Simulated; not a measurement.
# SiP+ (singlet): one geometry, many settings

What do other methods and options give for SiP+ (singlet) at this geometry, and how long do they take?

Computed with an electronic-structure code, Gaussian basis. Level: the settings change from run to run.

9 further runs of the same task are left out: 3 that didn't finish, 6 set aside as unsound or not needed.

**1. What is computed**

The geometry is a PBE0/def2-TZVP stationary point (not a proven minimum).

2 atoms, charge 1, spin multiplicity 1.

Atoms are counted from 1 here; the program's logs count them from 0.

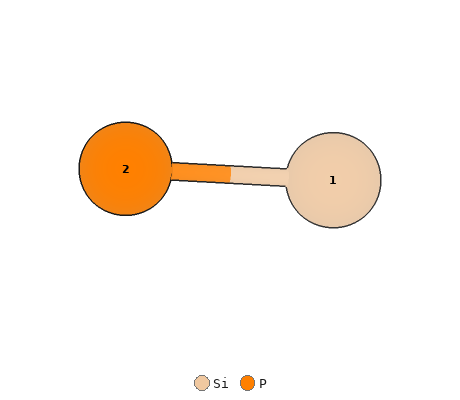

The structure; silicon light orange, phosphorus orange; atoms are numbered from 1 in the order of the file.

**2. MRCISD+Q(relaxed)(2,2)/cc-pVDZ**

Contents of in.yaml:

```yaml
crystal:
  periodic: [false, false, false]
  atoms:
    - {symbol: Si, position_ang: [0.000000, 0.000000, 0.000000]}
    - {symbol: P, position_ang: [0.000000, 0.000000, 2.233000]}
basis:
  gaussian: {orbitals: cc-pVDZ}
total_charge: 1
correlation: {method: fic_mrcisd_q_relaxed, electrons: outside_noble_gas, active_space: {window: {electrons: 2, orbitals: 2}, states: [{multiplicity: 1, weights: [0.5, 1, 0.5]}, {multiplicity: 3, weights: [1]}], root: 1}}
scf: {lower_state_search: off}
```

Command:

```
dft run in.yaml --threads 1 --pin off --events-out ev --progress --plain --max-ram 2393MiB
```

Standard output:

```text
Functional definition: HF
  name "HF"
  cite "Fock, Z. Phys. 61, 126 (1930) doi:10.1007/BF01340294"
  parent pbe
  exchange = exact_x
  correlation = 0
these checks for a lower state are left out or cut short: stability, starts, cluster_reference, orbital_swaps, neighbouring_geometries, increment
658 factors; integrals over basis functions are off by at most 1.8e-7 eV
mean field evaluation 1: about -17117.7269 eV, gradient 2.5e1 eV
mean field evaluation 2: about -17117.7304 eV, gradient 2.5e1 eV
mean field evaluation 4: about -17121.0092 eV, gradient 2.0e0 eV
mean field evaluation 8: about -17121.0553 eV, gradient 1.8e-1 eV
mean field -17121.05592430 eV, -629.1872001496 hartree, gradient 8.8e-7 eV, S^2 0.000000; 0 other end points of the search recorded, 0 dependent functions left out
reference -17121.05592430 eV, -629.1872001496 hartree; 14, 14 occupied and 22, 22 virtual orbitals, 658 factors
state -17123.75538559 eV, -629.2864035223 hartree
state -17123.75538559 eV, -629.2864035223 hartree
state -17122.77966607 eV, -629.2505464913 hartree
contracted CI cycle   1: correlation 0.00000000 eV, 0.0000000000 hartree, residual 1.34e1 eV
contracted CI cycle   2: correlation -4.22468096 eV, -0.1552541619 hartree, residual 2.36e0 eV
contracted CI cycle   3: correlation -4.39554184 eV, -0.1615331831 hartree, residual 7.51e-1 eV
contracted CI cycle   4: correlation -4.41367753 eV, -0.1621996576 hartree, residual 2.81e-1 eV
contracted CI cycle   5: correlation -4.41665521 eV, -0.1623090852 hartree, residual 1.27e-1 eV
contracted CI cycle   6: correlation -4.41717261 eV, -0.1623280992 hartree, residual 4.08e-2 eV
contracted CI cycle   7: correlation -4.41722149 eV, -0.1623298955 hartree, residual 1.24e-2 eV
contracted CI cycle   8: correlation -4.41722552 eV, -0.1623300436 hartree, residual 3.92e-3 eV
contracted CI cycle   9: correlation -4.41722594 eV, -0.1623300593 hartree, residual 1.21e-3 eV
contracted CI cycle  10: correlation -4.41722599 eV, -0.1623300611 hartree, residual 4.37e-4 eV
contracted CI cycle   1: correlation 0.00000000 eV, 0.0000000000 hartree, residual 1.34e1 eV
contracted CI cycle   2: correlation -4.22468096 eV, -0.1552541619 hartree, residual 2.36e0 eV
contracted CI cycle   3: correlation -4.39554184 eV, -0.1615331831 hartree, residual 7.51e-1 eV
contracted CI cycle   4: correlation -4.41367753 eV, -0.1621996576 hartree, residual 2.81e-1 eV
contracted CI cycle   5: correlation -4.41665521 eV, -0.1623090852 hartree, residual 1.27e-1 eV
contracted CI cycle   6: correlation -4.41717261 eV, -0.1623280992 hartree, residual 4.08e-2 eV
contracted CI cycle   7: correlation -4.41722149 eV, -0.1623298955 hartree, residual 1.24e-2 eV
contracted CI cycle   8: correlation -4.41722552 eV, -0.1623300436 hartree, residual 3.92e-3 eV
contracted CI cycle   9: correlation -4.41722594 eV, -0.1623300593 hartree, residual 1.21e-3 eV
contracted CI cycle  10: correlation -4.41722599 eV, -0.1623300611 hartree, residual 4.37e-4 eV
state -17123.75538559 eV, -629.2864035223 hartree; corrected -17128.76638676 eV, -629.4705544185 hartree
state -17123.75538559 eV, -629.2864035223 hartree; corrected -17128.76638676 eV, -629.4705544185 hartree
contracted CI cycle   1: correlation 0.00000000 eV, 0.0000000000 hartree, residual 1.37e1 eV
contracted CI cycle   2: correlation -4.49273417 eV, -0.1651049356 hartree, residual 2.79e0 eV
contracted CI cycle   3: correlation -4.75601801 eV, -0.1747804382 hartree, residual 1.10e0 eV
contracted CI cycle   4: correlation -4.79340962 eV, -0.1761545546 hartree, residual 4.32e-1 eV
contracted CI cycle   5: correlation -4.80006750 eV, -0.1763992271 hartree, residual 2.19e-1 eV
contracted CI cycle   6: correlation -4.80214436 eV, -0.1764755503 hartree, residual 1.47e-1 eV
contracted CI cycle   7: correlation -4.80323556 eV, -0.1765156511 hartree, residual 9.66e-2 eV
contracted CI cycle   8: correlation -4.80362528 eV, -0.1765299729 hartree, residual 5.49e-2 eV
contracted CI cycle   9: correlation -4.80373163 eV, -0.1765338812 hartree, residual 2.56e-2 eV
contracted CI cycle  10: correlation -4.80375062 eV, -0.1765345792 hartree, residual 1.00e-2 eV
contracted CI cycle  11: correlation -4.80375360 eV, -0.1765346887 hartree, residual 4.45e-3 eV
contracted CI cycle  12: correlation -4.80375422 eV, -0.1765347115 hartree, residual 1.79e-3 eV
contracted CI cycle  13: correlation -4.80375432 eV, -0.1765347152 hartree, residual 7.12e-4 eV
contracted CI cycle  14: correlation -4.80375434 eV, -0.1765347158 hartree, residual 2.95e-4 eV
contracted CI cycle  15: correlation -4.80375434 eV, -0.1765347159 hartree, residual 1.20e-4 eV
state -17122.77966607 eV, -629.2505464913 hartree; corrected -17128.40586612 eV, -629.4573055293 hartree
state -17124.73110512 eV, -629.3222605533 hartree
contracted CI cycle   1: correlation 0.00000000 eV, 0.0000000000 hartree, residual 1.33e1 eV
contracted CI cycle   2: correlation -4.13668767 eV, -0.1520204678 hartree, residual 2.08e0 eV
contracted CI cycle   3: correlation -4.26530613 eV, -0.1567471090 hartree, residual 6.28e-1 eV
contracted CI cycle   4: correlation -4.27616770 eV, -0.1571462644 hartree, residual 1.84e-1 eV
contracted CI cycle   5: correlation -4.27725123 eV, -0.1571860835 hartree, residual 6.11e-2 eV
contracted CI cycle   6: correlation -4.27738327 eV, -0.1571909359 hartree, residual 2.50e-2 eV
contracted CI cycle   7: correlation -4.27740243 eV, -0.1571916399 hartree, residual 8.91e-3 eV
contracted CI cycle   8: correlation -4.27740472 eV, -0.1571917240 hartree, residual 2.90e-3 eV
contracted CI cycle   9: correlation -4.27740494 eV, -0.1571917322 hartree, residual 8.30e-4 eV
state -17124.73110512 eV, -629.3222605533 hartree; corrected -17129.53342558 eV, -629.4987425752 hartree
an earlier search ended where averaged states of different weights were degenerate, so these states were given the mean of their weights and the orbitals were optimised with it
Total energy: -17128.76638676 eV, -629.4705544185 hartree
Checks for a lower state left out: stability, starts, cluster_reference, orbital_swaps, neighbouring_geometries, increment
```

Run time: 1.1 s. Hardware: 1 thread of Arm Neoverse V2, shared host.

From the report: 2 determinants; active occupations (of the averaged states) 1.00, 1.00.

**3. CASCI(2,5)/cc-pVDZ**

Contents of in.yaml:

```yaml
crystal:
  periodic: [false, false, false]
  atoms:
    - {symbol: Si, position_ang: [0.000000, 0.000000, 0.000000]}
    - {symbol: P, position_ang: [0.000000, 0.000000, 2.233000]}
basis:
  gaussian: {orbitals: cc-pVDZ}
total_charge: 1
correlation: {active_space: {window: {electrons: 2, orbitals: 5}, fixed_orbitals: true}}
accuracy: high
```

Launched as before.

Standard output:

```text
Functional definition: HF
  name "HF"
  cite "Fock, Z. Phys. 61, 126 (1930) doi:10.1007/BF01340294"
  parent pbe
  exchange = exact_x
  correlation = 0
683 factors; integrals over basis functions are off by at most 3.5e-9 eV
mean field evaluation 1: about -17117.7213 eV, gradient 2.5e1 eV
mean field evaluation 2: about -17117.7335 eV, gradient 2.5e1 eV
mean field evaluation 4: about -17121.0084 eV, gradient 2.1e0 eV
mean field evaluation 8: about -17121.0553 eV, gradient 1.8e-1 eV
mean field evaluation 16: about -17121.0559 eV, gradient 1.3e-4 eV
mean field evaluation 32: about -17123.2874 eV, gradient 5.8e-1 eV
mean field evaluation 64: about -17123.2870 eV, gradient 1.1e-6 eV
mean field evaluation 96: about -17119.6735 eV, gradient 2.8e1 eV
mean field -17123.28696993 eV, -629.2691895642 hartree, gradient 3.3e-8 eV, S^2 0.000000; 7 other end points of the search recorded, 0 dependent functions left out
reference -17123.28696993 eV, -629.2691895642 hartree; 14, 14 occupied and 22, 22 virtual orbitals, 683 factors
state -17123.79800697 eV, -629.2879698290 hartree
Total energy: -17123.79800697 eV, -629.2879698290 hartree
```

Wall time 0.69 s (1 thread of Arm Neoverse V2, shared host).

From the report: 9 determinants; active occupations 1.35, 0.61, 0.02, 0.01, 0.00.

**4. BCCD on RHF/6-31G**

Contents of in.yaml:

```yaml
crystal:
  periodic: [false, false, false]
  atoms:
    - {symbol: Si, position_ang: [0.000000, 0.000000, 0.000000]}
    - {symbol: P, position_ang: [0.000000, 0.000000, 2.233000]}
basis:
  gaussian: {orbitals: 6-31G, point_charges: [{charge: 1.00, position_ang: [4.992, 0.241, 0.978]}]}
total_charge: 1
magnetization: {spin_polarized: false}
correlation: {method: bccd, electrons: outside_noble_gas}
scf: {omitted_lower_state_checks: [cluster_reference]}
output: {forces: true}
```

The command is unchanged.

Standard output:

```text
Functional definition: HF
  name "HF"
  cite "Fock, Z. Phys. 61, 126 (1930) doi:10.1007/BF01340294"
  parent pbe
  exchange = exact_x
  correlation = 0
these checks for a lower state are left out or cut short: cluster_reference
280 factors; integrals over basis functions are off by at most 1.2e-4 eV
mean field evaluation 1: about -17112.9694 eV, gradient 2.6e1 eV
mean field evaluation 2: about -17112.9724 eV, gradient 2.6e1 eV
mean field evaluation 4: about -17116.5368 eV, gradient 2.2e0 eV
mean field evaluation 8: about -17116.4459 eV, gradient 6.9e-1 eV
mean field evaluation 16: about -17118.2061 eV, gradient 4.8e-1 eV
mean field evaluation 32: about -17118.2041 eV, gradient 9.9e-2 eV
mean field evaluation 64: about -17117.9912 eV, gradient 8.7e-4 eV
mean field evaluation 96: about -17116.4440 eV, gradient 5.6e-6 eV
mean field -17118.20432803 eV, -629.0824059196 hartree, gradient 1.9e-6 eV, S^2 0.000000; 11 other end points of the search recorded, 0 dependent functions left out; unrestricted orbitals would lower it
10 core orbitals not correlated: weight in the atoms' cores, before any rotation towards them, 1.000 or more for the frozen orbitals, at most 0.000 for the correlated occupied ones
reference -17118.20432803 eV, -629.0824059196 hartree; 4, 4 occupied and 12, 12 virtual orbitals, 280 factors
second order -2.11658697 eV of doubles, -0.00000000 eV of singles
cycle   1  -2.49286307 eV  change   -3.8e-1 eV  update   1.0e-1
cycle   2  -2.69867100 eV  change   -2.1e-1 eV  update   4.5e-2
cycle   3  -2.80449372 eV  change   -1.1e-1 eV  update   2.8e-2
cycle   4  -2.80142348 eV  change    3.1e-3 eV  update   1.2e-2
cycle   5  -2.80664109 eV  change   -5.2e-3 eV  update   6.5e-3
cycle   6  -2.80464069 eV  change    2.0e-3 eV  update   4.6e-3
cycle   7  -2.80537597 eV  change   -7.4e-4 eV  update   3.3e-3
cycle   8  -2.81085189 eV  change   -5.5e-3 eV  update   1.8e-3
cycle   9  -2.81043011 eV  change    4.2e-4 eV  update   7.1e-4
cycle  10  -2.81052512 eV  change   -9.5e-5 eV  update   4.6e-4
cycle  11  -2.81059067 eV  change   -6.6e-5 eV  update   3.6e-4
cycle  12  -2.81062531 eV  change   -3.5e-5 eV  update   2.7e-4
cycle  13  -2.81050583 eV  change    1.2e-4 eV  update   1.7e-4
cycle  14  -2.81047058 eV  change    3.5e-5 eV  update   7.2e-5
cycle  15  -2.81049697 eV  change   -2.6e-5 eV  update   3.0e-5
cycle  16  -2.81050922 eV  change   -1.2e-5 eV  update   1.3e-5
cycle  17  -2.81051824 eV  change   -9.0e-6 eV  update   6.6e-6
cycle  18  -2.81051815 eV  change    8.8e-8 eV  update   3.8e-6
cycle  19  -2.81051669 eV  change    1.5e-6 eV  update   2.8e-6
cycle  20  -2.81051487 eV  change    1.8e-6 eV  update   1.7e-6
cycle  21  -2.81051429 eV  change    5.9e-7 eV  update   1.1e-6
cycle  22  -2.81051388 eV  change    4.0e-7 eV  update   8.7e-7
cycle  23  -2.81051422 eV  change   -3.4e-7 eV  update   5.1e-7
cycle  24  -2.81051482 eV  change   -6.0e-7 eV  update   3.4e-7
cycle  25  -2.81051493 eV  change   -1.1e-7 eV  update   2.2e-7
cycle  26  -2.81051492 eV  change    4.5e-9 eV  update   1.4e-7
cycle  27  -2.81051485 eV  change    7.2e-8 eV  update   8.8e-8
WARN: the results are in doubt because among natural orbitals full CI differs from the method by -0.148 eV
the calculation of the forces begins
Total energy: -17121.01484289 eV, -629.1856904354 hartree
Atom 0 at     0.000000     0.000000     0.000000 Å, force    -0.306733    -0.014808    -2.053370 eV/Å
Atom 1 at     0.000000     0.000000     2.233000 Å, force    -0.166802    -0.008053     2.035211 eV/Å
Dipole moment:    -0.141426    -0.006828    -0.273556 e Å
In doubt: among natural orbitals full CI differs from the method by -0.148 eV
Checks for a lower state left out: cluster_reference
```

Wall time 0.63 s (1 thread of Arm Neoverse V2, shared host).

From the report: correlation -2.8105 eV; largest double amplitude 0.14. Mind the lines of doubt at the end of the log.

**5. CCSD(T) on UHF/STO-3G**

Contents of in.yaml:

```yaml
crystal:
  periodic: [false, false, false]
  atoms:
    - {symbol: Si, position_ang: [0.000000, 0.000000, 0.000000]}
    - {symbol: P, position_ang: [0.000000, 0.000000, 2.233000]}
basis:
  gaussian: {orbitals: STO-3G}
total_charge: 1
magnetization: {spin_polarized: true, initial_magnetization: 0}
correlation: {method: ccsd_t, electrons: all}
```

Launched as before.

Standard output:

```text
Functional definition: HF
  name "HF"
  cite "Fock, Z. Phys. 61, 126 (1930) doi:10.1007/BF01340294"
  parent pbe
  exchange = exact_x
  correlation = 0
186 factors; integrals over basis functions are off by at most 7.1e-6 eV
mean field evaluation 1: about -16929.6342 eV, gradient 9.3e0 eV
mean field evaluation 2: about -16929.6393 eV, gradient 9.3e0 eV
mean field evaluation 4: about -16930.6623 eV, gradient 4.7e-1 eV
mean field evaluation 8: about -16930.6721 eV, gradient 1.3e-6 eV
mean field evaluation 16: about -16931.6394 eV, gradient 1.5e0 eV
mean field evaluation 32: about -16931.8792 eV, gradient 4.8e-6 eV
mean field evaluation 64: about -16930.3887 eV, gradient 1.9e-2 eV
mean field evaluation 96: about -16931.9610 eV, gradient 2.1e-2 eV
mean field evaluation 128: about -16931.8791 eV, gradient 2.2e-5 eV
mean field evaluation 160: about -16931.8117 eV, gradient 7.4e-1 eV
mean field evaluation 192: about -16931.9339 eV, gradient 1.1e0 eV
mean field evaluation 224: about -16929.9209 eV, gradient 5.6e0 eV
mean field evaluation 256: about -16930.4255 eV, gradient 3.0e-4 eV
mean field evaluation 288: about -16931.5245 eV, gradient 8.9e-1 eV
mean field evaluation 320: about -16930.8974 eV, gradient 1.3e-3 eV
mean field evaluation 352: about -16931.7739 eV, gradient 1.6e0 eV
mean field evaluation 384: about -16930.8772 eV, gradient 8.3e-1 eV
mean field evaluation 416: about -16931.8801 eV, gradient 3.6e-2 eV
mean field evaluation 448: about -16930.8383 eV, gradient 3.2e0 eV
mean field evaluation 480: about -16930.6619 eV, gradient 5.4e-1 eV
mean field evaluation 512: about -16931.2299 eV, gradient 3.4e-4 eV
mean field evaluation 544: about -16930.3701 eV, gradient 6.3e-1 eV
mean field evaluation 576: about -16930.0357 eV, gradient 3.7e0 eV
mean field evaluation 608: about -16930.6787 eV, gradient 1.0e-1 eV
mean field evaluation 640: about -16930.1499 eV, gradient 2.8e-1 eV
mean field evaluation 672: about -16930.1569 eV, gradient 1.7e-2 eV
mean field evaluation 704: about -16930.4249 eV, gradient 2.6e-1 eV
mean field evaluation 736: about -16930.2794 eV, gradient 2.2e0 eV
mean field evaluation 768: about -16931.9623 eV, gradient 8.4e-2 eV
mean field evaluation 800: about -16930.3967 eV, gradient 5.0e0 eV
mean field evaluation 832: about -16928.5838 eV, gradient 2.2e0 eV
mean field evaluation 864: about -16925.8694 eV, gradient 1.1e1 eV
mean field evaluation 896: about -16927.2516 eV, gradient 9.7e0 eV
mean field evaluation 928: about -16927.2867 eV, gradient 1.2e0 eV
mean field evaluation 960: about -16923.7003 eV, gradient 9.1e0 eV
mean field evaluation 992: about -16930.4255 eV, gradient 6.1e-3 eV
mean field evaluation 1024: about -16930.1432 eV, gradient 1.5e-1 eV
mean field evaluation 1056: about -16931.2310 eV, gradient 8.9e-3 eV
mean field evaluation 1088: about -16928.1771 eV, gradient 4.9e0 eV
mean field evaluation 1120: about -16931.9610 eV, gradient 8.5e-3 eV
mean field evaluation 1152: about -16931.8790 eV, gradient 4.4e-2 eV
mean field evaluation 1184: about -16931.8809 eV, gradient 7.1e-2 eV
mean field evaluation 1216: about -16931.5672 eV, gradient 4.3e-1 eV
mean field evaluation 1248: about -16931.8332 eV, gradient 5.3e-1 eV
mean field evaluation 1280: about -16931.5089 eV, gradient 3.8e-1 eV
mean field evaluation 1312: about -16931.7525 eV, gradient 5.7e-1 eV
mean field evaluation 1344: about -16931.2094 eV, gradient 1.5e0 eV
mean field evaluation 1376: about -16931.6246 eV, gradient 1.3e0 eV
mean field evaluation 1408: about -16930.4117 eV, gradient 3.8e-4 eV
mean field -16931.96097601 eV, -622.2380889728 hartree, gradient 6.6e-6 eV, S^2 1.861381; 27 other end points of the search recorded, 0 dependent functions left out
determinant -16931.96097601 eV, -622.2380889728 hartree, with singles and doubles -16933.71220576 eV, -622.3024454792 hartree
determinant -16931.87915954 eV, -622.2350822730 hartree, with singles and doubles -16934.10364135 eV, -622.3168304717 hartree
determinant -16931.87911468 eV, -622.2350806247 hartree, with singles and doubles -16934.10534320 eV, -622.3168930138 hartree
determinant -16931.46624482 eV, -622.2199079372 hartree, with singles and doubles -16933.96545630 eV, -622.3117522649 hartree
determinant -16931.22987598 eV, -622.2112215425 hartree, with singles and doubles -16933.57617848 eV, -622.2974465690 hartree
determinant -16930.89739433 eV, -622.1990030672 hartree, with singles and doubles -16933.38111709 eV, -622.2902781952 hartree
determinant -16930.67209551 eV, -622.1907234882 hartree, with singles and doubles -16933.36227219 eV, -622.2895856576 hartree
determinant -16930.41171815 eV, -622.1811547968 hartree, with singles and doubles -16931.73634736 eV, -622.2298340223 hartree
determinant -16930.38874105 eV, -622.1803104039 hartree, with singles and doubles -16932.00674270 eV, -622.2397708679 hartree
determinant -16930.15402073 eV, -622.1716845913 hartree, with singles and doubles -16933.56219581 eV, -622.2969327153 hartree
determinant -16930.14614340 eV, -622.1713951048 hartree, with singles and doubles -16933.51616057 eV, -622.2952409514 hartree
determinant -16928.71162239 eV, -622.1186774300 hartree, with singles and doubles -16930.11741249 eV, -622.1703392633 hartree
determinant -16931.96097601 eV, -622.2380889728 hartree, with singles and doubles -16933.80075858 eV, -622.3056997354 hartree
determinant -16931.87915954 eV, -622.2350822730 hartree, with singles and doubles -16934.21834638 eV, -622.3210458040 hartree
determinant -16931.87911468 eV, -622.2350806247 hartree, with singles and doubles -16934.21807812 eV, -622.3210359455 hartree
determinant -16931.46624482 eV, -622.2199079372 hartree, with singles and doubles -16934.11260829 eV, -622.3171600009 hartree
determinant -16931.22987598 eV, -622.2112215425 hartree, with singles and doubles -16933.89327748 eV, -622.3090997422 hartree
determinant -16930.15402073 eV, -622.1716845913 hartree, with singles and doubles -16933.48749909 eV, -622.2941876615 hartree
reference -16931.87911468 eV, -622.2350806247 hartree; 14, 14 occupied and 4, 4 virtual orbitals, 186 factors
second order -1.44373825 eV of doubles, -0.00000000 eV of singles
cycle   1  -2.33896423 eV  change   -8.0e-7 eV  update   3.2e-6
perturbative correction -0.19114007 eV, -0.0070242679 hartree
WARN: the results are in doubt because among natural orbitals full CI differs from the method by +0.739 eV
Total energy: -16934.40921898 eV, -622.3280602426 hartree
In doubt: among natural orbitals full CI differs from the method by +0.739 eV
```

It took 3.7 s on 1 thread of Arm Neoverse V2, shared host.

From the report: ⟨S²⟩ of the determinant 1.000 (pure singlet: 0.00); correlation -2.5301 eV; T1 0.023; largest double amplitude 0.28. The determinant is far from a pure spin state, so its energy mixes those of several spin states (harmless only where they are near-degenerate, as at dissociation). The program marks this result as in doubt; its last lines say why.

**6. FCI states/STO-3G**

Contents of in.yaml:

```yaml
crystal:
  periodic: [false, false, false]
  atoms:
    - {symbol: Si, position_ang: [0.000000, 0.000000, 0.000000]}
    - {symbol: P, position_ang: [0.000000, 0.000000, 2.233000]}
basis:
  gaussian: {orbitals: STO-3G, fitting: {mean_field: def2-universal-jkfit}}
total_charge: 1
correlation: {active_space: {window: {electrons: 8, orbitals: 8}, states: [{multiplicity: 1, weights: [1, 1, 1, 1]}], fixed_orbitals: true}}
```

The command is unchanged.

Standard output:

```text
Functional definition: HF
  name "HF"
  cite "Fock, Z. Phys. 61, 126 (1930) doi:10.1007/BF01340294"
  parent pbe
  exchange = exact_x
  correlation = 0
256 factors; integrals over basis functions are off by at most 8.1e-3 eV
mean field evaluation 1: about -16929.6502 eV, gradient 1.3e1 eV
mean field evaluation 2: about -16930.2815 eV, gradient 8.7e0 eV
mean field evaluation 4: about -16930.6807 eV, gradient 3.7e-1 eV
mean field evaluation 8: about -16906.8001 eV, gradient 3.9e1 eV
mean field evaluation 16: about -16927.3756 eV, gradient 1.5e-2 eV
mean field evaluation 32: about -16927.2252 eV, gradient 1.4e0 eV
mean field evaluation 64: about -16930.6833 eV, gradient 1.6e-1 eV
mean field -16930.68410037 eV, -622.1911646586 hartree, gradient 3.3e-7 eV, S^2 0.000000; 8 other end points of the search recorded, 0 dependent functions left out
reference -16930.68410037 eV, -622.1911646586 hartree; 14, 14 occupied and 4, 4 virtual orbitals, 256 factors
state -16933.58303445 eV, -622.2976985211 hartree
state -16933.58302704 eV, -622.2976982488 hartree
state -16933.37164408 eV, -622.2899300685 hartree
state -16933.26543557 eV, -622.2860269777 hartree
Total energy: -16933.45078528 eV, -622.2928384540 hartree
```

Wall time 0.42 s (1 thread of Arm Neoverse V2, shared host).

[end of part 1 of 2]
